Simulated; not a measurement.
## The substitutional impurity Na_C in C (Fd-3m) at charge −2

How does the lattice of C (Fd-3m) respond to Na_C at charge −2, and which states lie at the filling edge? The model is a cell of 128 host atoms with 1 C taken out and 1 Na put in.

Main program and level: unnamed code; plane-wave PAW DFT, PBEsol; relaxation and single points of a defect supercell at fixed charge in a uniform background.

## (1) Set-up

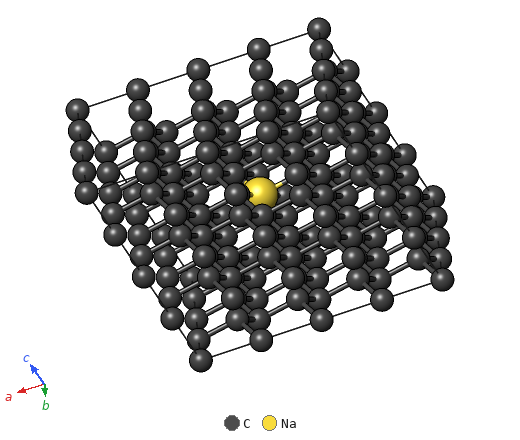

Start, viewed from a free direction; carbon dark grey, sodium yellow. Bonds to atoms that aren't drawn are left out. Some periodic images of atoms are drawn too.

The cell holds 128 atoms: 127 C and 1 Na. Cell: a = 10.052 Å, b = 10.052 Å, c = 10.052 Å, α = 60.0°, β = 60.0°, γ = 60.0°. It derives from C (space group Fd-3m). Nearest the centre at fractional (0.500, 0.500, 0.500): Na85 at 0.00 Å, C86 at 1.54 Å, C84 at 1.54 Å, C78 at 1.54 Å, C54 at 1.54 Å, C87 at 2.51 Å, C83 at 2.51 Å, C79 at 2.51 Å. The cell carries charge −2.

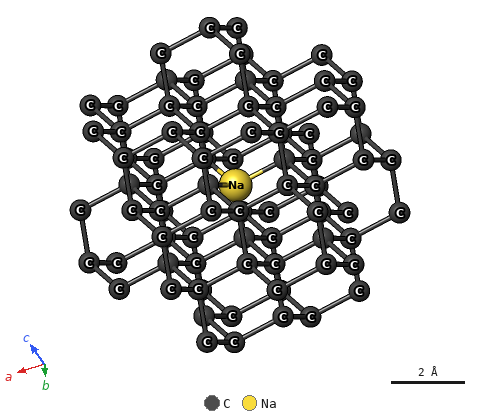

The atoms within 5 Å of the centre.

The host's dielectric constants go in as inputs: 5.87 for the electrons alone, 5.87 with the ions, from a response run on this crystal (DFPT, PBEsol) at that run's own cell.

The cell's shortest repeat is 10.1 Å.

Spin is on, and the cell's moment is fixed at 1 μB.

## (2) Geometry, PBEsol

Random displacements of about 0.05 Å break the site symmetry at the start, so that the relaxation can reach a distorted minimum if there is one. Forces are taken at one point at (¼, ¼, ¼). The cell holds 2 electrons more than the neutral one, with a uniform background that keeps it neutral on the whole. The electron count is odd, so at least one spin is unpaired; this run locks the moment at 1 μB.

qm2_M1.relax/input.yaml reads:

```yaml
crystal:
  lattice:
    - [0.0, 7.10752372, 7.10752372]
    - [7.10752372, 0.0, 7.10752372]
    - [7.10752372, 7.10752372, 0.0]
  atoms:
    - { symbol: C, position: [0.0, 0.0, 0.0] }
    - { symbol: C, position: [0.0625, 0.0625, 0.0625] }
[... 19 atom lines left out ...]
    - { symbol: C, position: [0.0625, 0.5625, 0.5625] }
[... 1 atom line left out ...]
    - { symbol: C, position: [0.0625, 0.5625, 0.8125] }
[... 21 atom lines left out ...]
    - { symbol: C, position: [0.3125, 0.3125, 0.5625] }
    - { symbol: C, position: [0.25, 0.25, 0.75] }
    - { symbol: C, position: [0.3125, 0.3125, 0.8125] }
[... 3 atom lines left out ...]
    - { symbol: C, position: [0.3125, 0.5625, 0.3125] }
    - { symbol: C, position: [0.25, 0.5, 0.5] }
    - { symbol: C, position: [0.3125, 0.5625, 0.5625] }
    - { symbol: C, position: [0.25, 0.5, 0.75] }
    - { symbol: C, position: [0.3125, 0.5625, 0.8125] }
[... 2 atom lines left out ...]
    - { symbol: C, position: [0.25, 0.75, 0.25] }
    - { symbol: C, position: [0.3125, 0.8125, 0.3125] }
    - { symbol: C, position: [0.25, 0.75, 0.5] }
    - { symbol: C, position: [0.3125, 0.8125, 0.5625] }
    - { symbol: C, position: [0.25, 0.75, 0.75] }
[... 6 atom lines left out ...]
    - { symbol: C, position: [0.5625, 0.0625, 0.5625] }
[... 1 atom line left out ...]
    - { symbol: C, position: [0.5625, 0.0625, 0.8125] }
[... 3 atom lines left out ...]
    - { symbol: C, position: [0.5625, 0.3125, 0.3125] }
    - { symbol: C, position: [0.5, 0.25, 0.5] }
    - { symbol: C, position: [0.5625, 0.3125, 0.5625] }
    - { symbol: C, position: [0.5, 0.25, 0.75] }
    - { symbol: C, position: [0.5625, 0.3125, 0.8125] }
[... 1 atom line left out ...]
    - { symbol: C, position: [0.5625, 0.5625, 0.0625] }
    - { symbol: C, position: [0.5, 0.5, 0.25] }
    - { symbol: C, position: [0.5625, 0.5625, 0.3125] }
    - { symbol: Na, position: [0.5, 0.5, 0.5] }
    - { symbol: C, position: [0.5625, 0.5625, 0.5625] }
    - { symbol: C, position: [0.5, 0.5, 0.75] }
    - { symbol: C, position: [0.5625, 0.5625, 0.8125] }
[... 1 atom line left out ...]
    - { symbol: C, position: [0.5625, 0.8125, 0.0625] }
    - { symbol: C, position: [0.5, 0.75, 0.25] }
    - { symbol: C, position: [0.5625, 0.8125, 0.3125] }
    - { symbol: C, position: [0.5, 0.75, 0.5] }
    - { symbol: C, position: [0.5625, 0.8125, 0.5625] }
[... 7 atom lines left out ...]
    - { symbol: C, position: [0.8125, 0.0625, 0.5625] }
[... 4 atom lines left out ...]
    - { symbol: C, position: [0.75, 0.25, 0.25] }
    - { symbol: C, position: [0.8125, 0.3125, 0.3125] }
    - { symbol: C, position: [0.75, 0.25, 0.5] }
    - { symbol: C, position: [0.8125, 0.3125, 0.5625] }
    - { symbol: C, position: [0.75, 0.25, 0.75] }
[... 2 atom lines left out ...]
    - { symbol: C, position: [0.8125, 0.5625, 0.0625] }
    - { symbol: C, position: [0.75, 0.5, 0.25] }
    - { symbol: C, position: [0.8125, 0.5625, 0.3125] }
    - { symbol: C, position: [0.75, 0.5, 0.5] }
[... 5 atom lines left out ...]
    - { symbol: C, position: [0.75, 0.75, 0.25] }
[... 4 atom lines left out ...]
    - { symbol: C, position: [0.8125, 0.8125, 0.8125] }
  host:
    repeats: [4, 4, 4]
    atoms:
      - { symbol: C, position: [0.0, 0.0, 0.0] }
      - { symbol: C, position: [0.25, 0.25, 0.25] }
total_charge: -2
basis:
  ecutwfc: 420
  xc_grid: 2
hamiltonian:
  xc: pbesol
  pseudopotentials: { kind: paw, paw: { folder: soft_1 }, xc_functional: pbe }
kpoints:
  mp_grid: { grid: [1, 1, 1], shift: [0.25, 0.25, 0.25] }
magnetization:
  spin_polarized: true
  initial_magnetization: 1
  spin_locking: { lock_magnetization: hard }
scf:
  occupations: { method: fixed }
  max_iter: 100
output:
  forces: true
  charged_corrections:
    epsilon: 5.87
    static_epsilon: 5.87
    defect_position: [0.5, 0.5, 0.5]
relax:
  f_tol: 0.02
  max_steps: 80
  random_displacement: { amplitude: 0.05, seed: 2624 }
checkpoint:
  write: "../qm2_M1.relax.run"
  compress: false
  write_wavefunctions: true
  write_every: 100000
```

The run is started by

```sh
$ dft run input.yaml --threads 4 --pin off --max-ram 15073MiB --backend cpu --events-out ev --progress --plain --runs-dir out
```

Numbers of over 12 decimals in the logs are rounded to 6 here.

Output:

```text
[... repeated set-up lines and file paths are left out, and long positions are rounded to six places ...]
Engine: dft, aarch64-unknown-linux-gnu
Pseudopotentials: kind: paw
Pseudopotential: C, paw, valence charge 4, recommended cutoff 420 eV (normal), soft_1/C.paw
Pseudopotential: Na, paw, valence charge 9, recommended cutoff 420 eV (normal), soft_1/Na.paw
Functional definition: PBEsol
  exchange = pbesol_x
  correlation = pbesol_c
Crystal: 128 atoms, lattice volume = 718.100 Å³
Basis set: ecut = 420 eV, 14163 PW (Γ), exchange–correlation on 144×144×144 points (8 copies of the dense FFT grid, shifted against one another)
Bands: 388, of which v1, the nominal top of the filled ones, is band 260 counted from 1 (259 counted from 0)
Symmetry: 1 space group operations
k-points: 1
Non-local potential: C, projectors of the file, l = 0: 2, l = 1: 2, l = 2: 1
Non-local potential: Na, projectors of the file, l = 0: 3, l = 1: 2, l = 2: 1
PAW form: soft (Blöchl's): semilocal exchange-correlation on the pseudo side does not see the compensation charge
PAW frozen core: C, regenerated for the run's functional, and the local potential with it (the file was generated under x = pbe(κ = 0.804, μ = 0.219515), c = pbe(β = 0.066725))
PAW frozen core: Na, regenerated for the run's functional, and the local potential with it (the file was generated under x = pbe(κ = 0.804, μ = 0.219515), c = pbe(β = 0.066725))
PAW one-centre angular grid: C, 110 points (default); XC on 64 Gauss nodes
PAW one-centre angular grid: Na, 110 points (default); XC on 64 Gauss nodes
Initial density: superposition of atomic densities (chi_scale 0.1, normalization cell, long waves kept (reshape's long-wave potential 0.25 eV rms))
Starting moments: Σ|m| = 1 μB on 128 of 128 sites
Initial wavefunctions: pseudopotential atomic-orbital guess
Functional: x = pbesol(κ = 0.804, μ = 0.123457), c = pbesol(β = 0.046)
SCF iter   1: F=—  HF=-32785.930385 eV  |F-HF|=—  |Δ(HF+E_count)|=         —  Δρ=7.46e-2 (↑7.46e-2 ↓7.38e-2)  dr2=1.60e2  dr2_m=8.93e-3  M=1.000 μB ∫|m|=1.001 μB  β_m=0.30  ethr=3.10e-3  ⟨swp⟩=5.0  Hψ=2604  notcnv=0  defer=240
preconditioner: auto → Resta (q_TF=auto, 2.585 Å⁻¹)  ε∞=4.3  [insulator: Δε(μ)=0.146 eV  Ē_g=17.402 eV  n_scr=180 (ndim 8)  ℏωp=31.5 eV  f_vac=0.000  ε∞_Penn≈4.3]
spin=Collinear: Resta preconditioning applied to the charge; magnetization (m = ρ↑ − ρ↓) channel mixes plain (no charge-response kernel on spin).
SCF iter   2: F=—  HF=-32759.066592 eV  |F-HF|=—  |Δ(HF+E_count)|=    2.69e1  Δρ=5.23e-2 (↑5.23e-2 ↓5.14e-2)  dr2=6.41e1  dr2_m=2.47e-1  M=1.000 μB ∫|m|=1.016 μB  β_m=0.57  ethr=3.10e-3  ⟨swp⟩=3.0  Hψ=1335  notcnv=0  defer=249
[...]
Absolute magnetization: 1.1352 μB (∫|ρ↑−ρ↓|, with the PAW one-centre terms)
Spin contamination: 0.0056 ħ² per cell (⟨S²⟩ above its minimum at these occupations)
Per-site moments (μB) at R_I (Å): [(-7.748647225657552e-5, 0.598878), (0.000190265, 0.626777), (-0.000117606, 0.623505), [... 125 left out ...]
Free energy (F): -32736.642126 eV
Harris-Foulkes:  -32736.642126 eV  (|F-HF|=3.26e-8)
Internal energy: -32736.642126 eV  (E = F + TS)
E sigma→0 (E₀):  -32736.642126 eV
Fermi energy:    16.611189 (↑ 16.277958, ↓ 16.611189) eV
--- Per-component energies (eV) ---
  E_band       = 2216.170492
  E_kinetic    = 11653.533851
  E_local      = -8385.999635  (includes V_loc(G=0)·N_el)
  E_nonlocal   = 3226.223251
  E_hartree    = 2189.020334
  E_xc         = -6098.182151
  E_vxc        = -7559.451021  (∫ρ·V_xc dr)
  E_paw        = -12493.266792  (= ΣΔE_a)
  E_vpaw       = -1096.179564  (= ΣTr[D̂ρ^β])
  E_aug_tail   = 0.002515  (compensation charges beyond the density's cutoff)
  E_ewald      = -22830.707954
  E_core_change = 2.734456  (= ΣΔE_core)
  E_smearing   = -0.000000  (= −TS)
  E_closure    = -0.000000  (closes the sum)
  E_deformation_potential = -43.913739  (in the stress; not in F)
  Σ components = -32736.642126   (vs F -32736.642126, Δ=0.00e0)
--- Forces (eV/Å), atoms counted from 1 ---
  atom   1  C      0.89913508     2.36282935    -2.12227404
  atom   2  C      1.66926461     0.34539924     1.42481276
  [... 50 atoms left out ...]
  atom  53  C      0.92647504    -0.89759694     2.20705525
  atom  54  C     10.64503764    -8.93710250   -10.63044766
  atom  55  C     -0.91544597    -0.99954497     2.60905620
  [... 22 atoms left out ...]
  atom  78  C    -10.74158971    12.50441247    -9.71404815
  [... 4 atoms left out ...]
  atom  83  C      1.70496756     0.10929347     1.28757381
  atom  84  C    -12.33966184   -11.34410266    13.38401710
  atom  85  Na     2.91676505     2.46803513     0.58400285
  atom  86  C      7.19582122     8.29431988     8.76615757
  [... 22 atoms left out ...]
  atom 109  C      1.70889024    -2.46768950    -0.91228957
  [... 7 atoms left out ...]
  atom 117  C      0.70880507     0.79285707     0.80524707
  [... 11 atoms left out ...]
  max |Σ_I F_I| component: 1.80e-4 eV/Å
--- Charged-cell corrections in eV (Makov–Payne, q = -2.000 e, ε = 5.870) ---
  F (periodic)     = -32736.642126  (uncorrected; the corrections below are reported, never added to it)
  E_corr1          = +1.582420  (monopole, q²α_M/2εL)
  F Makov-Payne    = -32735.059707  (F + E_corr1; no measured alignment; for a localised charge, not one spread in a band: unchecked)
  no potential alignment in this run, which stands beside a crystal: run the host's input off dft write-host-input, and read the two finished runs by dft place-levels (neither reads a slab, a wire or a sheet, whose cell leaves a vacuum)
--- Band table (eV) ---
  k-point 0 ↑: bands = ["-36.4395", "-9.7092", "-9.1736", "-8.9264", [... 380 left out ...] "25.0834", "25.1766", "25.2208", "25.2917"]
  k-point 0 ↓: bands = ["-36.2644", "-9.3182", "-9.0205", "-8.8133", [... 380 left out ...] "25.1127", "25.2101", "25.2415", "25.3249"]
End of that report.
Error: did not converge after 100 iterations: dr2 = 4.34e-2 (threshold 1.00e-4), under the density mixer `msr1`, which `scf.mixing.algorithm: auto` chose by the deck's other keys (type `scf.mixing.algorithm: msr1` to keep it); [...]
[key lines of the parts left out:]
Magnetization: 1.0000 μB (260.0000 up, 259.0000 down)
```

Run time: 3.3 min. Hardware: 4 threads of Arm Neoverse V2, shared host; peak memory 2.6 GiB.

No converged result was reached; the numbers in the log don't describe the system.

The program's message: “Error: did not converge after 100 iterations: dr2 = 4.34e-2 (threshold 1.00e-4), under the density mixer `msr1`, which `scf.mixing.algorithm: auto` chose by the deck's other keys (type `scf.mixing.alg …”

(Part 1 of 3 ends here.)

[Logs are printed without paths, hosts, clocks, repeated set-up lines and the standing remarks that a program may print on its own settings, such as how far it seeks lower states.]

[Hosts, paths, dates, database ids (printed as entryN), source tags and the programs' standing remarks are cut or masked in the printed files.]

[A defect's name tells the site on which it was built; relaxed atoms can leave that site.]

[For some hosts the program warned that the k-mesh of the response run may be too coarse for force constants and the static dielectric constant; such warnings are not shown here.]
